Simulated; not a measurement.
# YB₆: zone-centre modes as displacements

YB₆ (space group Pm3̄m, No. 221). The arrows show how the atoms move in three of the vibrations at the zone centre; half a period later all arrows turn round. Modes computed with RPBE by linear response (a plane-wave cutoff of 420 eV and 8 × 8 × 8 k-points), at the computed lattice constants.

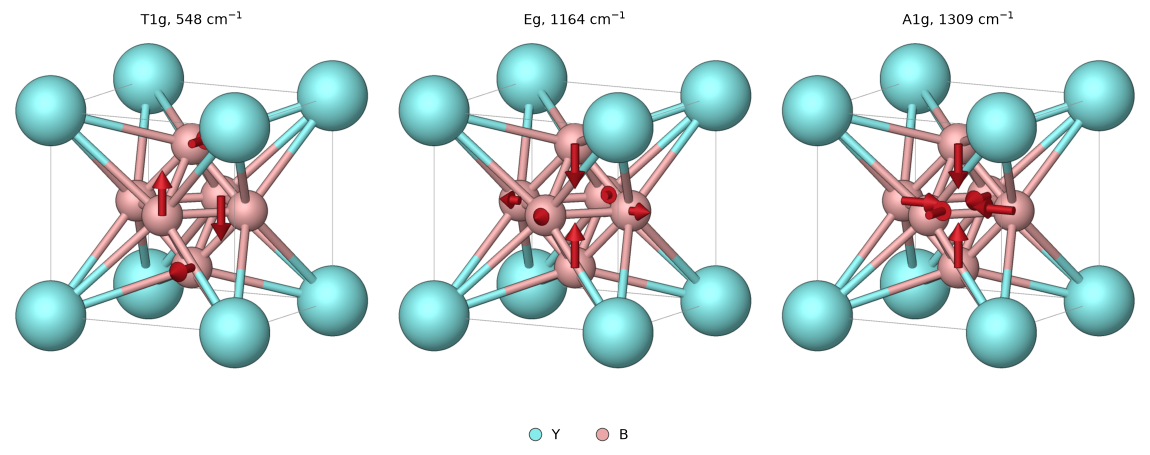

The T1g mode at 548 cm⁻¹ is threefold, so the motion can also point elsewhere; in it the Y atom stays at rest and the B atoms move. The Eg mode at 1164 cm⁻¹ is twofold, so the motion can also point elsewhere; in it only B atoms move. The A1g mode at 1309 cm⁻¹: only B atoms move.

Run time: 5.9 s on 8 threads of Intel Xeon 6975P-C (Granite Rapids), shared host (DFPT phonons, RPBE, YB6, 7 atoms, k-mesh 8×8×8, cutoff 420 eV).
